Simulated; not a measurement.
# SiClO (quartet): B2PLYP, RPA-PBE over vertical spin and charge gaps, cc-pVTZ

How well do these functionals follow the top wave-function level for SiClO (quartet) over vertical spin and charge gaps?

Computed with an electronic-structure code, Gaussian basis. Level: cc-pVTZ, all electrons in the functionals, frozen cores in the correlation of double hybrids and RPA.

To be run: B2PLYP, RPA-PBE, at charge 0, quartet; charge 0, doublet; charge 0, sextet; charge 1, triplet; charge 1, quintet.

6 further runs of the same task are left out: 3 for a known fault of the program, 3 set aside as unsound or not needed.

## Step 1: The geometry

The geometry is a PBE0/def2-TZVP stationary point (not a proven minimum).

3 atoms, charge 0, spin multiplicity 4.

Atoms are counted from 1 here; the program's logs count them from 0.

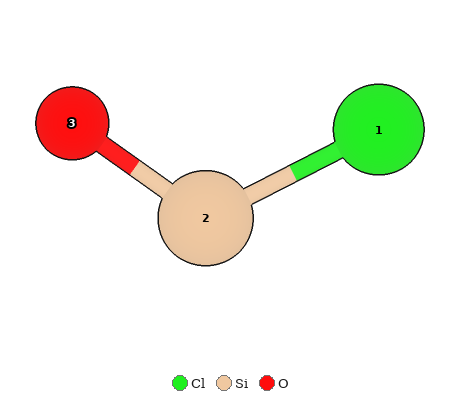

The structure; chlorine green, silicon light orange, oxygen red; atoms are numbered from 1 in the order of the file.

No dispersion term is added.

The geometry shown and the zero of energy belong to the point charge 0, quartet. The yardstick, UCCSDT(Q), and other wave-function levels (R restricted, U unrestricted, valence and pair active spaces) come from earlier runs.

## Step 2: B2PLYP, charge 0, quartet

in.yaml reads:

```yaml
crystal:
  periodic: [false, false, false]
  atoms:
    - {symbol: Cl, position_ang: [0.000000, -0.182593, 1.317915]}
    - {symbol: Si, position_ang: [0.000000, 0.559430, -0.589798]}
    - {symbol: O, position_ang: [0.000000, -0.577421, -1.885025]}
basis:
  gaussian: {orbitals: cc-pVTZ}
magnetization: {spin_polarized: true, initial_magnetization: 3}
hamiltonian: {xc: {name: B2PLYP}}
correlation: {electrons: outside_noble_gas}
```

Launch:

```bash
$ dft run in.yaml --threads 2 --pin off --events-out ev --progress --plain --max-ram 23808MiB --backend cuda --devices 0, --max-vram 18GiB
```

Log:

```text
Functional definition: B2PLYP
  name "B2PLYP"
  cite "Grimme, J. Chem. Phys. 124, 034108 (2006) doi:10.1063/1.2148954"
  cite "Becke, Phys. Rev. A 38, 3098 (1988) doi:10.1103/PhysRevA.38.3098"
  cite "Lee, Yang & Parr, Phys. Rev. B 37, 785 (1988) doi:10.1103/PhysRevB.37.785"
  parameter a = 0.53
  parameter c = 0.27
  exchange = (1 - a)*b88_x + a*exact_x
  correlation = (1 - c)*lyp_c + c*(mp2_os + mp2_ss)
592 factors; integrals over basis functions are off by at most 1.3e-3 eV
mean field evaluation 1: about -22423.4789 eV, gradient 3.9e1 eV
mean field evaluation 2: about -22423.6105 eV, gradient 4.0e1 eV
mean field evaluation 4: about -22431.6808 eV, gradient 1.3e1 eV
mean field evaluation 8: about -22433.2652 eV, gradient 4.4e-1 eV
mean field evaluation 16: about -22433.2770 eV, gradient 1.9e-2 eV
mean field evaluation 32: about -22433.2812 eV, gradient 8.1e-1 eV
mean field evaluation 64: about -22433.3420 eV, gradient 3.6e-1 eV
mean field evaluation 96: about -22429.4976 eV, gradient 5.0e0 eV
mean field -22433.34236915 eV, -824.4101262005 hartree, gradient 1.7e-6 eV, S^2 3.760281; 5 other end points of the search recorded, 0 dependent functions left out
11 core orbitals not correlated: weight in the atoms' cores, before any rotation towards them, 1.000 or more for the frozen orbitals, at most 0.000 for the correlated occupied ones
reference -22433.34249695 eV, -824.4101308974 hartree; 10, 7 occupied and 77, 80 virtual orbitals, 592 factors
second order -14.64345858 eV of doubles, -0.00000000 eV of singles
Total energy: -22437.29623077 eV, -824.5554279352 hartree
```

Run time: 4.8 s. Hardware: 1 × H100 (card shared with other runs) with 2 threads of AMD EPYC 7R13, shared host; peak host memory 0.77 GiB.

From the report: ⟨S²⟩ of the determinant 3.760 (pure quartet: 3.75).

## Step 3: B2PLYP, charge 0, doublet

Edit in.yaml of step 2 so:

```diff
@@ -8,3 +8,3 @@
   gaussian: {orbitals: cc-pVTZ}
-magnetization: {spin_polarized: true, initial_magnetization: 3}
+magnetization: {spin_polarized: true, initial_magnetization: 1}
 hamiltonian: {xc: {name: B2PLYP}}
```

Same command.

Log:

```text
Functional definition: B2PLYP
  name "B2PLYP"
  cite "Grimme, J. Chem. Phys. 124, 034108 (2006) doi:10.1063/1.2148954"
  cite "Becke, Phys. Rev. A 38, 3098 (1988) doi:10.1103/PhysRevA.38.3098"
  cite "Lee, Yang & Parr, Phys. Rev. B 37, 785 (1988) doi:10.1103/PhysRevB.37.785"
  parameter a = 0.53
  parameter c = 0.27
  exchange = (1 - a)*b88_x + a*exact_x
  correlation = (1 - c)*lyp_c + c*(mp2_os + mp2_ss)
592 factors; integrals over basis functions are off by at most 1.3e-3 eV
mean field evaluation 1: about -22427.6272 eV, gradient 4.3e1 eV
mean field evaluation 2: about -22427.7166 eV, gradient 4.3e1 eV
mean field evaluation 4: about -22435.1917 eV, gradient 7.1e0 eV
mean field evaluation 8: about -22435.8017 eV, gradient 1.1e0 eV
mean field evaluation 16: about -22435.9113 eV, gradient 1.4e-1 eV
mean field evaluation 32: about -22435.9133 eV, gradient 2.6e-5 eV
mean field evaluation 64: about -22407.2504 eV, gradient 3.1e1 eV
mean field evaluation 96: about -22435.2836 eV, gradient 1.8e0 eV
mean field -22435.91334194 eV, -824.5046077080 hartree, gradient 6.8e-6 eV, S^2 0.780515; 6 other end points of the search recorded, 0 dependent functions left out
11 core orbitals not correlated: weight in the atoms' cores, before any rotation towards them, 1.000 or more for the frozen orbitals, at most 0.000 for the correlated occupied ones
reference -22435.91346664 eV, -824.5046122906 hartree; 9, 8 occupied and 78, 79 virtual orbitals, 592 factors
second order -16.89330253 eV of doubles, -0.00000000 eV of singles
Total energy: -22440.47465832 eV, -824.6722329933 hartree
```

Run time: 10 s. Hardware: 1 × H100 (card shared with other runs) with 2 threads of AMD EPYC 7R13, shared host; peak host memory 0.77 GiB.

From the report: ⟨S²⟩ of the determinant 0.781 (pure doublet: 0.75).

From charge 0, quartet: -73.3 kcal/mol.

## Step 4: B2PLYP, charge 0, sextet

Edit in.yaml of step 3 so:

```diff
@@ -8,3 +8,3 @@
   gaussian: {orbitals: cc-pVTZ}
-magnetization: {spin_polarized: true, initial_magnetization: 1}
+magnetization: {spin_polarized: true, initial_magnetization: 5}
 hamiltonian: {xc: {name: B2PLYP}}
```

The command is unchanged.

Log:

```text
Functional definition: B2PLYP
  name "B2PLYP"
  cite "Grimme, J. Chem. Phys. 124, 034108 (2006) doi:10.1063/1.2148954"
  cite "Becke, Phys. Rev. A 38, 3098 (1988) doi:10.1103/PhysRevA.38.3098"
  cite "Lee, Yang & Parr, Phys. Rev. B 37, 785 (1988) doi:10.1103/PhysRevB.37.785"
  parameter a = 0.53
  parameter c = 0.27
  exchange = (1 - a)*b88_x + a*exact_x
  correlation = (1 - c)*lyp_c + c*(mp2_os + mp2_ss)
592 factors; integrals over basis functions are off by at most 1.3e-3 eV
mean field evaluation 1: about -22414.5401 eV, gradient 4.0e1 eV
mean field evaluation 2: about -22414.7588 eV, gradient 4.0e1 eV
mean field evaluation 4: about -22421.6924 eV, gradient 2.5e1 eV
mean field evaluation 8: about -22425.8007 eV, gradient 4.6e-1 eV
mean field evaluation 16: about -22425.8197 eV, gradient 2.2e-2 eV
mean field evaluation 32: about -22425.8198 eV, gradient 5.9e-5 eV
mean field evaluation 64: about -22418.6393 eV, gradient 8.8e0 eV
mean field evaluation 96: about -22423.0852 eV, gradient 3.7e0 eV
mean field evaluation 128: about -22425.7785 eV, gradient 8.5e-1 eV
mean field -22425.81978993 eV, -824.1336765133 hartree, gradient 6.8e-6 eV, S^2 8.762818; 7 other end points of the search recorded, 0 dependent functions left out
11 core orbitals not correlated: weight in the atoms' cores, before any rotation towards them, 1.000 or more for the frozen orbitals, at most 0.000 for the correlated occupied ones
reference -22425.81991689 eV, -824.1336811789 hartree; 11, 6 occupied and 76, 81 virtual orbitals, 592 factors
second order -13.60803142 eV of doubles, -0.00000000 eV of singles
Total energy: -22429.49408537 eV, -824.2687043802 hartree
```

It took 2.7 s on 1 × H100 (card shared with other runs) with 2 threads of AMD EPYC 7R13, shared host; peak host memory 0.77 GiB.

From the report: ⟨S²⟩ of the determinant 8.763 (pure sextet: 8.75).

From charge 0, quartet: +179.9 kcal/mol.

## Step 5: B2PLYP, charge 1, triplet

Edit in.yaml of step 4 so:

```diff
@@ -8,3 +8,4 @@
   gaussian: {orbitals: cc-pVTZ}
-magnetization: {spin_polarized: true, initial_magnetization: 5}
+total_charge: 1
+magnetization: {spin_polarized: true, initial_magnetization: 2}
 hamiltonian: {xc: {name: B2PLYP}}
```

The command is unchanged.

Log:

```text
Functional definition: B2PLYP
  name "B2PLYP"
  cite "Grimme, J. Chem. Phys. 124, 034108 (2006) doi:10.1063/1.2148954"
  cite "Becke, Phys. Rev. A 38, 3098 (1988) doi:10.1103/PhysRevA.38.3098"
  cite "Lee, Yang & Parr, Phys. Rev. B 37, 785 (1988) doi:10.1103/PhysRevB.37.785"
  parameter a = 0.53
  parameter c = 0.27
  exchange = (1 - a)*b88_x + a*exact_x
  correlation = (1 - c)*lyp_c + c*(mp2_os + mp2_ss)
592 factors; integrals over basis functions are off by at most 1.3e-3 eV
mean field evaluation 1: about -22405.1886 eV, gradient 6.5e1 eV
mean field evaluation 2: about -22405.2943 eV, gradient 6.5e1 eV
mean field evaluation 4: about -22418.0330 eV, gradient 2.8e1 eV
mean field evaluation 8: about -22425.7729 eV, gradient 5.5e0 eV
mean field evaluation 16: about -22426.0367 eV, gradient 8.4e-3 eV
mean field evaluation 32: about -22426.0367 eV, gradient 3.8e-6 eV
mean field evaluation 64: about -22384.0585 eV, gradient 4.3e1 eV
mean field -22426.03673450 eV, -824.1416490794 hartree, gradient 3.8e-6 eV, S^2 2.015583; 3 other end points of the search recorded, 0 dependent functions left out
11 core orbitals not correlated: weight in the atoms' cores, before any rotation towards them, 1.000 or more for the frozen orbitals, at most 0.000 for the correlated occupied ones
reference -22426.03685641 eV, -824.1416535591 hartree; 9, 7 occupied and 78, 80 virtual orbitals, 592 factors
second order -14.90397182 eV of doubles, -0.00000000 eV of singles
Total energy: -22430.06092880 eV, -824.2895354919 hartree
```

It took 2 s on 1 × H100 (card shared with other runs) with 2 threads of AMD EPYC 7R13, shared host; peak host memory 0.77 GiB.

From the report: ⟨S²⟩ of the determinant 2.016 (pure triplet: 2.00).

From charge 0, quartet: +166.9 kcal/mol.

## Step 6: B2PLYP, charge 1, quintet

Edit in.yaml of step 5 so:

```diff
@@ -9,3 +9,3 @@
 total_charge: 1
-magnetization: {spin_polarized: true, initial_magnetization: 2}
+magnetization: {spin_polarized: true, initial_magnetization: 4}
 hamiltonian: {xc: {name: B2PLYP}}
```

The command is unchanged.

Log:

```text
Functional definition: B2PLYP
  name "B2PLYP"
  cite "Grimme, J. Chem. Phys. 124, 034108 (2006) doi:10.1063/1.2148954"
  cite "Becke, Phys. Rev. A 38, 3098 (1988) doi:10.1103/PhysRevA.38.3098"
  cite "Lee, Yang & Parr, Phys. Rev. B 37, 785 (1988) doi:10.1103/PhysRevB.37.785"
  parameter a = 0.53
  parameter c = 0.27
  exchange = (1 - a)*b88_x + a*exact_x
  correlation = (1 - c)*lyp_c + c*(mp2_os + mp2_ss)
592 factors; integrals over basis functions are off by at most 1.3e-3 eV
mean field evaluation 1: about -22394.0771 eV, gradient 6.8e1 eV
mean field evaluation 2: about -22394.2347 eV, gradient 6.8e1 eV
mean field evaluation 4: about -22412.1412 eV, gradient 2.5e1 eV
mean field evaluation 8: about -22420.6240 eV, gradient 1.0e1 eV
mean field evaluation 16: about -22421.3107 eV, gradient 4.9e-2 eV
mean field evaluation 32: about -22421.3112 eV, gradient 1.2e-4 eV
mean field evaluation 64: about -22421.1146 eV, gradient 2.3e0 eV
mean field evaluation 96: about -22408.7063 eV, gradient 9.4e0 eV
mean field -22421.31120248 eV, -823.9679889805 hartree, gradient 6.8e-6 eV, S^2 6.019803; 7 other end points of the search recorded, 0 dependent functions left out
11 core orbitals not correlated: weight in the atoms' cores, before any rotation towards them, 1.000 or more for the frozen orbitals, at most 0.000 for the correlated occupied ones
reference -22421.31132963 eV, -823.9679936531 hartree; 10, 6 occupied and 77, 81 virtual orbitals, 592 factors
second order -13.45933735 eV of doubles, -0.00000000 eV of singles
Total energy: -22424.94535071 eV, -824.1015414647 hartree
```

Wall time 1.9 s (1 × H100 (card shared with other runs) with 2 threads of AMD EPYC 7R13, shared host); peak host memory 0.77 GiB.

From the report: ⟨S²⟩ of the determinant 6.020 (pure quintet: 6.00).

From charge 0, quartet: +284.8 kcal/mol.

[end of part 1 of 2]
